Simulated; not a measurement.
## H_i (bond centre, by O) (−1) in a 56-atom cell of K2MoO4 (C2/m)

One charge state (−1) of a hydrogen interstitial in K2MoO4 (C2/m), run in a cell of 56 host atoms with 1 H put in.

Method: plane-wave PAW DFT, PBEsol; relaxation and single points of a defect supercell at fixed charge in a uniform background.

**1. Set-up**

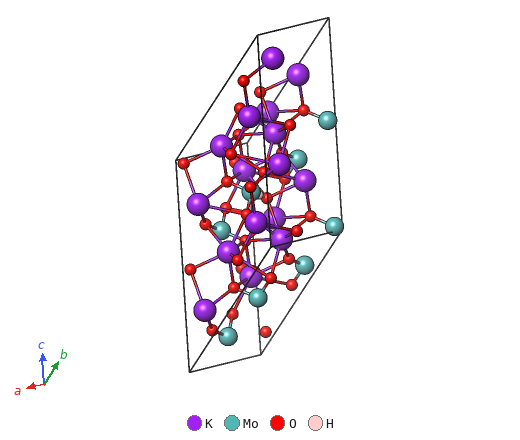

Start, viewed slightly off an axis; potassium purple, molybdenum teal, oxygen red, hydrogen pink. Bonds to atoms that aren't drawn are left out.

The cell holds 57 atoms: 16 K, 8 Mo, 32 O and 1 H. Cell: a = 9.638 Å, b = 11.282 Å, c = 13.703 Å, α = 44.1°, β = 91.4°, γ = 81.4°. It derives from K2MoO4 (space group C2/m). Nearest the centre at fractional (0.436, 0.715, 0.445): H57 at 0.00 Å, Mo23 at 0.88 Å, O29 at 0.89 Å, O55 at 2.21 Å, O36 at 2.23 Å, O43 at 2.23 Å, K14 at 3.08 Å, K9 at 3.09 Å. The cell carries charge −1.

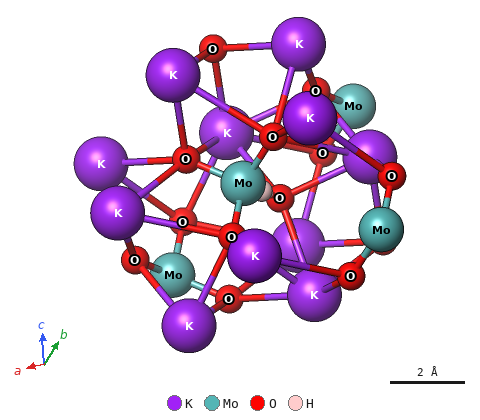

The atoms within 5 Å of the centre.

Known beforehand: the electronic dielectric constant, (2.71, 2.75, 2.72), and the static one, principal values (5.40, 6.49, 13.84), from a response run on this crystal (DFPT, PBEsol) at that run's own cell.

The cell's shortest repeat is 9.6 Å.

**2. Relaxation, PBEsol**

Each atom starts 0.05 Å or so off its site in a random direction. Forces are taken at one point at (¼, ¼, ¼). The cell holds 1 electron more than the neutral one, with a uniform background that keeps it neutral on the whole.

A first try with fixed occupations did not converge (60 cycles in all, 54 s). This run has a Fermi–Dirac width of 0.01 eV.

Input file qm1.relax_smeared/input.yaml:

```yaml
crystal:
  lattice:
    - [-3.24276049, 6.0559037, 6.76040207]
    - [9.04886798, 0.0, 6.73828767]
    - [12.29162847, 6.0559037, -0.0221144]
  atoms:
    - { symbol: K, position: [0.13761593, 0.62723073, 0.36238407] }
    - { symbol: K, position: [0.13761593, 0.62723073, 0.86238407] }
    - { symbol: K, position: [0.63761593, 0.12723073, 0.36238407] }
    - { symbol: K, position: [0.63761593, 0.12723073, 0.86238407] }
    - { symbol: K, position: [0.36238407, 0.87276927, 0.13761593] }
    - { symbol: K, position: [0.36238407, 0.87276927, 0.63761593] }
    - { symbol: K, position: [0.86238407, 0.37276927, 0.13761593] }
    - { symbol: K, position: [0.86238407, 0.37276927, 0.63761593] }
    - { symbol: K, position: [0.20372179, 0.04731594, 0.29627821] }
    - { symbol: K, position: [0.20372179, 0.04731594, 0.79627821] }
    - { symbol: K, position: [0.70372179, 0.54731594, 0.29627821] }
    - { symbol: K, position: [0.70372179, 0.54731594, 0.79627821] }
    - { symbol: K, position: [0.29627821, 0.45268406, 0.20372179] }
    - { symbol: K, position: [0.29627821, 0.45268406, 0.70372179] }
    - { symbol: K, position: [0.79627821, 0.95268406, 0.20372179] }
    - { symbol: K, position: [0.79627821, 0.95268406, 0.70372179] }
    - { symbol: Mo, position: [0.47504714, 0.29941831, 0.02495286] }
    - { symbol: Mo, position: [0.47504714, 0.29941831, 0.52495286] }
    - { symbol: Mo, position: [0.97504714, 0.79941831, 0.02495286] }
    - { symbol: Mo, position: [0.97504714, 0.79941831, 0.52495286] }
    - { symbol: Mo, position: [0.02495286, 0.20058169, 0.47504714] }
    - { symbol: Mo, position: [0.02495286, 0.20058169, 0.97504714] }
    - { symbol: Mo, position: [0.52495286, 0.70058169, 0.47504714] }
    - { symbol: Mo, position: [0.52495286, 0.70058169, 0.97504714] }
    - { symbol: O, position: [0.41436176, 0.51096924, 0.34694589] }
    - { symbol: O, position: [0.41436176, 0.51096924, 0.84694589] }
    - { symbol: O, position: [0.91436176, 0.01096924, 0.34694589] }
    - { symbol: O, position: [0.91436176, 0.01096924, 0.84694589] }
    - { symbol: O, position: [0.34694589, 0.72772311, 0.41436176] }
    - { symbol: O, position: [0.34694589, 0.72772311, 0.91436176] }
    - { symbol: O, position: [0.84694589, 0.22772311, 0.41436176] }
    - { symbol: O, position: [0.84694589, 0.22772311, 0.91436176] }
    - { symbol: O, position: [0.08563824, 0.98903076, 0.15305411] }
    - { symbol: O, position: [0.08563824, 0.98903076, 0.65305411] }
    - { symbol: O, position: [0.58563824, 0.48903076, 0.15305411] }
    - { symbol: O, position: [0.58563824, 0.48903076, 0.65305411] }
    - { symbol: O, position: [0.15305411, 0.77227689, 0.08563824] }
    - { symbol: O, position: [0.15305411, 0.77227689, 0.58563824] }
    - { symbol: O, position: [0.65305411, 0.27227689, 0.08563824] }
    - { symbol: O, position: [0.65305411, 0.27227689, 0.58563824] }
    - { symbol: O, position: [0.13656592, 0.22467252, 0.36343408] }
    - { symbol: O, position: [0.13656592, 0.22467252, 0.86343408] }
    - { symbol: O, position: [0.63656592, 0.72467252, 0.36343408] }
    - { symbol: O, position: [0.63656592, 0.72467252, 0.86343408] }
    - { symbol: O, position: [0.36343408, 0.27532748, 0.13656592] }
    - { symbol: O, position: [0.36343408, 0.27532748, 0.63656592] }
    - { symbol: O, position: [0.86343408, 0.77532748, 0.13656592] }
    - { symbol: O, position: [0.86343408, 0.77532748, 0.63656592] }
    - { symbol: O, position: [0.47534799, 0.14239928, 0.02465201] }
    - { symbol: O, position: [0.47534799, 0.14239928, 0.52465201] }
    - { symbol: O, position: [0.97534799, 0.64239928, 0.02465201] }
    - { symbol: O, position: [0.97534799, 0.64239928, 0.52465201] }
    - { symbol: O, position: [0.02465201, 0.35760072, 0.47534799] }
    - { symbol: O, position: [0.02465201, 0.35760072, 0.97534799] }
    - { symbol: O, position: [0.52465201, 0.85760072, 0.47534799] }
    - { symbol: O, position: [0.52465201, 0.85760072, 0.97534799] }
    - { symbol: H, position: [0.436133, 0.714567, 0.4445] }
  host:
    repeats: [1, 1, 1]
    atoms:
      - { symbol: K, position: [0.13761593, 0.62723073, 0.36238407] }
      - { symbol: K, position: [0.13761593, 0.62723073, 0.86238407] }
      # ... 54 more atoms of the perfect host
total_charge: -1
basis:
  ecutwfc: 420
  xc_grid: 2
hamiltonian:
  xc: pbesol
kpoints:
  mp_grid: { grid: [1, 1, 1], shift: [0.25, 0.25, 0.25] }
scf:
  occupations: { method: fermi_dirac, width: 0.01 }
  max_iter: 60
output:
  forces: true
  charged_corrections:
    epsilon: [2.71, 2.75, 2.72]
    static_epsilon: [[6.43, 0.0, -0.24], [0.0, 13.84, 0.0], [-0.24, 0.0, 5.46]]
    defect_position: [0.436133, 0.714567, 0.4445]
relax:
  f_tol: 0.02
  max_steps: 80
  random_displacement: { amplitude: 0.05, seed: 5690 }
checkpoint:
  write: "../qm1.relax_smeared.run"
  compress: false
  write_wavefunctions: true
  write_every: 100000
```

On the command line:

```
$ dft run input.yaml --threads 4 --pin off --max-ram 7536MiB --backend cpu --events-out ev --progress --plain --runs-dir out
```

Numbers of over 12 decimals in the logs are rounded to 6 here.

What it wrote:

```text
[... repeated set-up lines and file paths are left out, and long positions are rounded to six places ...]
Engine: dft, aarch64-unknown-linux-gnu
Pseudopotentials: kind: paw
Pseudopotential: K, paw, valence charge 9, recommended cutoff 420 eV (normal), K.paw
Pseudopotential: Mo, paw, valence charge 14, recommended cutoff 420 eV (normal), Mo.paw
Pseudopotential: O, paw, valence charge 6, recommended cutoff 420 eV (normal), O.paw
Pseudopotential: H, paw, valence charge 1, recommended cutoff 420 eV (normal), H.paw
Functional definition: PBEsol
  exchange = pbesol_x
  correlation = pbesol_c
Crystal: 57 atoms, lattice volume = 1005.578 Å³
Basis set: ecut = 420 eV, 19613 PW (Γ), exchange–correlation on 144×160×192 points (8 copies of the dense FFT grid, shifted against one another)
Bands: 282, of which v1, the nominal top of the filled ones, is band 225 counted from 1 (224 counted from 0)
Symmetry: 1 space group operations
k-points: 1
Non-local potential: K, projectors of the file, l = 0: 3, l = 1: 2, l = 2: 2
Non-local potential: Mo, projectors of the file, l = 0: 3, l = 1: 2, l = 2: 2, l = 3: 1
Non-local potential: O, projectors of the file, l = 0: 2, l = 1: 2, l = 2: 1
Non-local potential: H, projectors of the file, l = 0: 2, l = 1: 1
PAW form: soft (Blöchl's): semilocal exchange-correlation on the pseudo side does not see the compensation charge
PAW frozen core: K, regenerated for the run's functional, and the local potential with it (the file was generated under x = pbe(κ = 0.804, μ = 0.219515), c = pbe(β = 0.066725))
PAW frozen core: Mo, regenerated for the run's functional, and the local potential with it (the file was generated under x = pbe(κ = 0.804, μ = 0.219515), c = pbe(β = 0.066725))
PAW frozen core: O, regenerated for the run's functional, and the local potential with it (the file was generated under x = pbe(κ = 0.804, μ = 0.219515), c = pbe(β = 0.066725))
PAW one-centre angular grid: K, 110 points (default); XC on 64 Gauss nodes
PAW one-centre angular grid: Mo, 590 points (default); XC on 64 Gauss nodes
PAW one-centre angular grid: O, 110 points (default); XC on 64 Gauss nodes
PAW one-centre angular grid: H, 110 points (default); XC on 64 Gauss nodes
Initial density: superposition of atomic densities (neutral atoms scaled as one to the charged cell's electrons: chi_scale 0, normalization atom), corrected by the library's trained network
Initial wavefunctions: pseudopotential atomic-orbital guess
Functional: x = pbesol(κ = 0.804, μ = 0.123457), c = pbesol(β = 0.046)
SCF iter   1: F=—  HF=-81408.432274 eV  |F-HF|=—  |Δ(HF+E_count)|=         —  Δρ=3.19e-2  dr2=1.34e1  ethr=1.77e-3  ⟨swp⟩=6.0  Hψ=1213  notcnv=0  defer=7
preconditioner: auto → Resta (q_TF=auto, 2.386 Å⁻¹)  ε∞=4.0  [insulator: Δε(μ)=0.173 eV  Ē_g=12.823 eV  σ=0.010 eV  W_gap=1.00  n_scr=232 (ndim 8)  ℏωp=22.0 eV  f_vac=0.115  D(μ)=0.07/eV (n_scr^D=0)  ε∞_Penn≈4.0]
SCF iter   2: F=—  HF=-81408.790900 eV  |F-HF|=—  |Δ(HF+E_count)|=   3.59e-1  Δρ=3.17e-2  dr2=2.42e1  ethr=1.77e-3  ⟨swp⟩=2.0  Hψ=557  notcnv=0  defer=43
SCF iter   3: F=—  HF=-81406.863734 eV  |F-HF|=—  |Δ(HF+E_count)|=    1.93e0  Δρ=1.90e-2  dr2=4.96e0  ethr=1.77e-3  ⟨swp⟩=4.0  Hψ=556  notcnv=0  defer=45
SCF iter   4: F=—  HF=-81406.417715 eV  |F-HF|=—  |Δ(HF+E_count)|=   4.46e-1  Δρ=1.21e-2  dr2=3.76e0  ethr=1.10e-3  ⟨swp⟩=3.0  Hψ=535  notcnv=0  defer=40
SCF iter   5: F=—  HF=-81406.315092 eV  |F-HF|=—  |Δ(HF+E_count)|=   1.03e-1  Δρ=6.81e-3  dr2=4.73e-1  ethr=8.35e-4  ⟨swp⟩=1.0  Hψ=242  notcnv=0  defer=40
SCF iter   6: F=—  HF=-81406.350380 eV  |F-HF|=—  |Δ(HF+E_count)|=   3.53e-2  Δρ=9.07e-3  dr2=5.47e-1  ethr=1.05e-4  ⟨swp⟩=2.0  Hψ=484  notcnv=0  defer=40
SCF iter   7: F=—  HF=-81406.322254 eV  |F-HF|=—  |Δ(HF+E_count)|=   2.81e-2  Δρ=7.23e-3  dr2=1.24e0  ethr=1.05e-4  ⟨swp⟩=1.0  Hψ=325  notcnv=0  defer=40
SCF iter   8: F=—  HF=-81406.302615 eV  |F-HF|=—  |Δ(HF+E_count)|=   1.96e-2  Δρ=4.95e-3  dr2=2.58e-1  ethr=1.05e-4  ⟨swp⟩=1.0  Hψ=242  notcnv=0  defer=40
SCF iter   9: F=—  HF=-81406.293601 eV  |F-HF|=—  |Δ(HF+E_count)|=   9.01e-3  Δρ=2.63e-3  dr2=2.05e-1  ethr=5.74e-5  ⟨swp⟩=1.0  Hψ=242  notcnv=0  defer=40
SCF iter  10: F=—  HF=-81406.290802 eV  |F-HF|=—  |Δ(HF+E_count)|=   2.80e-3  Δρ=6.82e-4  dr2=5.59e-3  ethr=4.56e-5  ⟨swp⟩=1.0  Hψ=242  notcnv=0  defer=40
SCF iter  11: F=—  HF=-81406.290881 eV  |F-HF|=—  |Δ(HF+E_count)|=   7.91e-5  Δρ=5.75e-4  dr2=4.52e-3  ethr=1.24e-6  ⟨swp⟩=1.0  Hψ=242  notcnv=0  defer=40
SCF iter  12: F=—  HF=-81406.291019 eV  |F-HF|=—  |Δ(HF+E_count)|=   1.37e-4  Δρ=8.88e-4  dr2=3.74e-3  ethr=1.00e-6  ⟨swp⟩=1.0  Hψ=242  notcnv=0  defer=40
SCF iter  13: F=—  HF=-81406.290751 eV  |F-HF|=—  |Δ(HF+E_count)|=   2.67e-4  Δρ=2.81e-4  dr2=1.03e-3  ethr=8.32e-7  ⟨swp⟩=1.0  Hψ=242  notcnv=0  defer=40
SCF iter  14: F=—  HF=-81406.290714 eV  |F-HF|=—  |Δ(HF+E_count)|=   3.75e-5  Δρ=2.17e-4  dr2=5.63e-4  ethr=2.30e-7  ⟨swp⟩=1.0  Hψ=242  notcnv=0  defer=40
SCF iter  15: F=—  HF=-81406.290677 eV  |F-HF|=—  |Δ(HF+E_count)|=   3.68e-5  Δρ=9.86e-5  dr2=1.40e-4  ethr=1.25e-7  ⟨swp⟩=2.0  Hψ=303  notcnv=0  defer=40
SCF iter  16: F=—  HF=-81406.290668 eV  |F-HF|=—  |Δ(HF+E_count)|=   9.57e-6  Δρ=5.68e-5  dr2=4.57e-5  ethr=3.10e-8  ⟨swp⟩=2.0  Hψ=304  notcnv=0  defer=40
SCF iter  17: F=—  HF=-81406.290665 eV  |F-HF|=—  |Δ(HF+E_count)|=   2.41e-6  Δρ=4.33e-5  dr2=2.45e-5  ethr=1.02e-8  ⟨swp⟩=2.0  Hψ=303  notcnv=0  defer=40
SCF iter  18: F=—  HF=-81406.290665 eV  |F-HF|=—  |Δ(HF+E_count)|=   4.08e-7  Δρ=7.13e-5  dr2=3.91e-5  ethr=5.44e-9  ⟨swp⟩=2.0  Hψ=459  notcnv=0  defer=40
SCF iter  19: F=-81406.290658 eV  HF=-81406.290662 eV  |F-HF|=4.61e-6  |Δ(HF+E_count)|=   2.24e-6  Δρ=2.57e-5  dr2=5.64e-6  ethr=2.22e-9  ⟨swp⟩=2.0  Hψ=947  notcnv=0
SCF 1 converged in 19 iterations: F = -81406.290658 eV  dr2 = 5.64e-6
  greatest PAW one-centre occupation: 1.005 electrons in one spin orbital (limit 2), on the Mo atom at site 22 (counted from 0), in its partial waves of l = 1
relax step   1: F+E_penalty+E_count = -81406.29065788 eV  Δ(F+E_penalty+E_count) = +0.000e0 eV  max|allowed force component| = 6.377e1 eV/Å  Δτ_max = 0.0000 Å  (19 SCF iters, dr2 threshold 1.00e-5 eV, accepted)
[... the SCF cycles and remarks between the steps are left out from here to the last step ...]
relax step   2: F+E_penalty+E_count = -81420.79420162 eV  Δ(F+E_penalty+E_count) = -1.450e1 eV  max|allowed force component| = 1.470e1 eV/Å  Δτ_max = 0.1984 Å  (19 SCF iters, dr2 threshold 1.00e-4 eV, accepted)
[...]
relax step  14: F+E_penalty+E_count = -81427.28132320 eV  Δ(F+E_penalty+E_count) = -7.855e-3 eV  max|allowed force component| = 1.684e-1 eV/Å  Δτ_max = 0.1082 Å  (8 SCF iters, dr2 threshold 1.95e-6 eV, accepted)
relax step  15: F+E_penalty+E_count = -81427.28670612 eV  Δ(F+E_penalty+E_count) = -5.383e-3 eV  max|allowed force component| = 2.586e-1 eV/Å  Δτ_max = 0.1026 Å  (7 SCF iters, dr2 threshold 9.49e-6 eV, accepted)
relax step  16: F+E_penalty+E_count = -81427.29045806 eV  Δ(F+E_penalty+E_count) = -3.752e-3 eV  max|allowed force component| = 2.716e-1 eV/Å  Δτ_max = 0.0884 Å  (6 SCF iters, dr2 threshold 6.69e-5 eV, accepted)
relax step  17: F+E_penalty+E_count = -81427.28439469 eV  Δ(F+E_penalty+E_count) = +6.063e-3 eV  max|allowed force component| = 9.910e-2 eV/Å  Δτ_max = 0.1404 Å  (6 SCF iters, dr2 threshold 7.38e-5 eV, rejected (line search))
relax step  18: F+E_penalty+E_count = -81427.29693102 eV  Δ(F+E_penalty+E_count) = -6.473e-3 eV  max|allowed force component| = 6.152e-2 eV/Å  Δτ_max = 0.0687 Å  (10 SCF iters, accepted)
relax step  19: F+E_penalty+E_count = -81427.29774898 eV  Δ(F+E_penalty+E_count) = -8.180e-4 eV  max|allowed force component| = 6.870e-2 eV/Å  Δτ_max = 0.0323 Å  (9 SCF iters, accepted)
relax step  20: F+E_penalty+E_count = -81427.29967389 eV  Δ(F+E_penalty+E_count) = -1.925e-3 eV  max|allowed force component| = 2.798e-2 eV/Å  Δτ_max = 0.0120 Å  (8 SCF iters, accepted)
relax step  21: F+E_penalty+E_count = -81427.29980897 eV  Δ(F+E_penalty+E_count) = -1.351e-4 eV  max|allowed force component| = 2.384e-2 eV/Å  Δτ_max = 0.0132 Å  (7 SCF iters, accepted)
relax step  22: F+E_penalty+E_count = -81427.29857759 eV  Δ(F+E_penalty+E_count) = +1.231e-3 eV  max|allowed force component| = 7.595e-2 eV/Å  Δτ_max = 0.0471 Å  (9 SCF iters, rejected (line search))
relax step  23: F+E_penalty+E_count = -81427.30046166 eV  Δ(F+E_penalty+E_count) = -6.527e-4 eV  max|allowed force component| = 2.528e-2 eV/Å  Δτ_max = 0.0207 Å  (8 SCF iters, accepted)
relax step  24: F+E_penalty+E_count = -81427.30069419 eV  Δ(F+E_penalty+E_count) = -2.325e-4 eV  max|allowed force component| = 2.031e-2 eV/Å  Δτ_max = 0.0084 Å  (7 SCF iters, dr2 threshold 4.64e-7 eV, accepted)
SCF iter   1: F=—  HF=-81427.300717 eV  |F-HF|=—  |Δ(HF+E_count)|=         —  Δρ=3.44e-4  dr2=6.32e-4  ethr=1.83e-6  ⟨swp⟩=4.0  Hψ=668  notcnv=0  defer=47
SCF iter   2: F=—  HF=-81427.300641 eV  |F-HF|=—  |Δ(HF+E_count)|=   7.56e-5  Δρ=1.83e-4  dr2=1.67e-4  ethr=1.40e-7  ⟨swp⟩=2.0  Hψ=470  notcnv=0  defer=47
SCF iter   3: F=—  HF=-81427.300633 eV  |F-HF|=—  |Δ(HF+E_count)|=   8.69e-6  Δρ=1.19e-4  dr2=1.51e-4  ethr=3.72e-8  ⟨swp⟩=2.0  Hψ=410  notcnv=0  defer=47
SCF iter   4: F=—  HF=-81427.300622 eV  |F-HF|=—  |Δ(HF+E_count)|=   1.06e-5  Δρ=2.02e-5  dr2=4.19e-6  ethr=3.36e-8  ⟨swp⟩=2.0  Hψ=406  notcnv=0  defer=47
SCF iter   5: F=—  HF=-81427.300815 eV  |F-HF|=—  |Δ(HF+E_count)|=   1.93e-4  Δρ=9.29e-6  dr2=9.39e-7  ethr=9.31e-10  ⟨swp⟩=2.0  Hψ=426  notcnv=0  defer=47
SCF iter   6: F=—  HF=-81427.300815 eV  |F-HF|=—  |Δ(HF+E_count)|=   1.20e-7  Δρ=5.86e-6  dr2=3.79e-7  ethr=2.09e-10  ⟨swp⟩=2.0  Hψ=409  notcnv=0  defer=47
SCF iter   7: F=-81427.300815 eV  HF=-81427.300815 eV  |F-HF|=6.17e-9  |Δ(HF+E_count)|=   5.17e-8  Δρ=2.42e-6  dr2=5.92e-8  ethr=2.22e-11  ⟨swp⟩=3.0  Hψ=897  notcnv=0
SCF 25 converged in 7 iterations: F = -81427.300815 eV  dr2 = 5.92e-8
relax step  25: F+E_penalty+E_count = -81427.30081542 eV  Δ(F+E_penalty+E_count) = -1.212e-4 eV  max|allowed force component| = 9.203e-3 eV/Å  Δτ_max = 0.0066 Å  (7 SCF iters, accepted)
NSCF: frozen V_eff on 1 k-points
the band table was solved once a step of the walk had ended and its energy, with any forces and stress, was formed, with the checks that follow a solve (1086 applications of the Hamiltonian). They found nothing against the state; [...]
SCF converged after 7 iterations
Free energy (F): -81427.300815 eV
Harris-Foulkes:  -81427.300815 eV  (|F-HF|=6.17e-9)
Internal energy: -81427.300815 eV  (E = F + TS)
E sigma→0 (E₀):  -81427.300815 eV
Fermi energy:    7.037899 eV
--- Per-component energies (eV) ---
  E_band       = -4222.392427
  E_kinetic    = 13174.454110
  E_local      = -36169.745533  (includes V_loc(G=0)·N_el)
  E_nonlocal   = 2910.306421
  E_hartree    = 13031.329510
  E_xc         = -5929.735182
  E_vxc        = -7440.175212  (∫ρ·V_xc dr)
  E_paw        = -42202.493041  (= ΣΔE_a)
  E_vpaw       = -2759.966182  (= ΣTr[D̂ρ^β])
  E_aug_tail   = 0.077295  (compensation charges beyond the density's cutoff)
  E_ewald      = -26246.024166
  E_core_change = 4.529770  (= ΣΔE_core)
  E_smearing   = -0.000000  (= −TS)
  E_closure    = -0.000000  (closes the sum)
  E_deformation_potential = -13.101822  (in the stress; not in F)
  Σ components = -81427.300815   (vs F -81427.300815, Δ=0.00e0)
--- Forces (eV/Å), atoms counted from 1 ---
  atom   1  K     -0.00029404    -0.00090072    -0.00094637
  atom   2  K     -0.00053742     0.00111291    -0.00028938
  [... 2 atoms left out ...]
  atom   5  K      0.00032843     0.00131644     0.00109590
  [... 3 atoms left out ...]
  atom   9  K      0.00051422     0.00005703     0.00064396
  [... 4 atoms left out ...]
  atom  14  K     -0.00074992     0.00063909     0.00037325
  [... 8 atoms left out ...]
  atom  23  Mo    -0.00074710    -0.00209429    -0.00285934
  [... 1 atom left out ...]
  atom  25  O     -0.00019571    -0.00088487     0.00044577
  [... 3 atoms left out ...]
  atom  29  O     -0.00227356     0.00920311     0.00424549
  [... 6 atoms left out ...]
  atom  36  O      0.00010225     0.00255866     0.00148119
  [... 6 atoms left out ...]
  atom  43  O     -0.00199874    -0.00294849    -0.00035965
  [... 11 atoms left out ...]
  atom  55  O      0.00242840    -0.00183826    -0.00015100
  [... 1 atom left out ...]
  atom  57  H      0.00274368    -0.00828789    -0.00305042
  max |Σ_I F_I| component: 3.08e-5 eV/Å
--- Charged-cell corrections in eV (Makov–Payne, q = -1.000 e, ε = [[6.430, 0.000, -0.240], [0.000, 13.840, 0.000], [-0.240, 0.000, 5.460]]) ---
  F (periodic)     = -81427.300815  (uncorrected; the corrections below are reported, never added to it)
  E_corr1          = +0.250368  (monopole, q²α_M/2ε̄L, of the cell on which ε is isotropic)
  F Makov-Payne    = -81427.050448  (F + E_corr1; no measured alignment; for a localised charge, not one spread in a band: unchecked)
  no potential alignment in this run, which stands beside a crystal: run the host's input off dft write-host-input, and read the two finished runs by dft place-levels (neither reads a slab, a wire or a sheet, whose cell leaves a vacuum)
--- Band table (eV) ---
  k-point 0: bands = ["-56.7903", "-56.7766", "-56.7545", "-56.6704", [... 274 left out ...] "11.9588", "12.0124", "12.0782", "12.1128"]
--- Relaxed structure (25 steps of the walk, 21 accepted, 0 SCFs on fresh bases) ---
  F+E_penalty+E_count = -81427.30081542 eV   max|allowed force component| = 9.203e-3 eV/Å
  atoms:
    - { symbol: K, position: [0.110299, 0.636749, 0.350796] }
    - { symbol: K, position: [0.136436, 0.627368, 0.860045] }
    [... 2 atoms left out ...]
    - { symbol: K, position: [0.365255, 0.856478, 0.164636] }
    [... 3 atoms left out ...]
    - { symbol: K, position: [0.213917, 0.020969, 0.309497] }
    [... 4 atoms left out ...]
    - { symbol: K, position: [0.282511, 0.481179, 0.676929] }
    [... 8 atoms left out ...]
    - { symbol: Mo, position: [0.600420, 0.725285, 0.475472] }
    [... 1 atom left out ...]
    - { symbol: O, position: [0.410129, 0.494804, 0.348930] }
    [... 3 atoms left out ...]
    - { symbol: O, position: [0.285452, 0.720229, 0.406029] }
    [... 6 atoms left out ...]
    - { symbol: O, position: [0.635783, 0.508208, 0.648073] }
    [... 6 atoms left out ...]
    - { symbol: O, position: [0.626707, 0.756049, 0.331549] }
    [... 11 atoms left out ...]
    - { symbol: O, position: [0.498415, 0.893422, 0.449590] }
    [... 1 atom left out ...]
    - { symbol: H, position: [0.388219, 0.686835, 0.442954] }
```

Elapsed: 6.3 min, on 4 threads of Arm Neoverse V1, shared host; peak memory 1.9 GiB.

[end of part 1 of 2]

[Logs are printed without paths, hosts, clocks, repeated set-up lines and the standing remarks that a program may print on its own settings, such as how far it seeks lower states.]

[Hosts, paths, dates, database ids (printed as entryN), source tags and the programs' standing remarks are cut or masked in the printed files.]

[A defect's name tells the site on which it was built; relaxed atoms can leave that site.]

[For some hosts the program warned that the k-mesh of the response run may be too coarse for force constants and the static dielectric constant; such warnings are not shown here.]
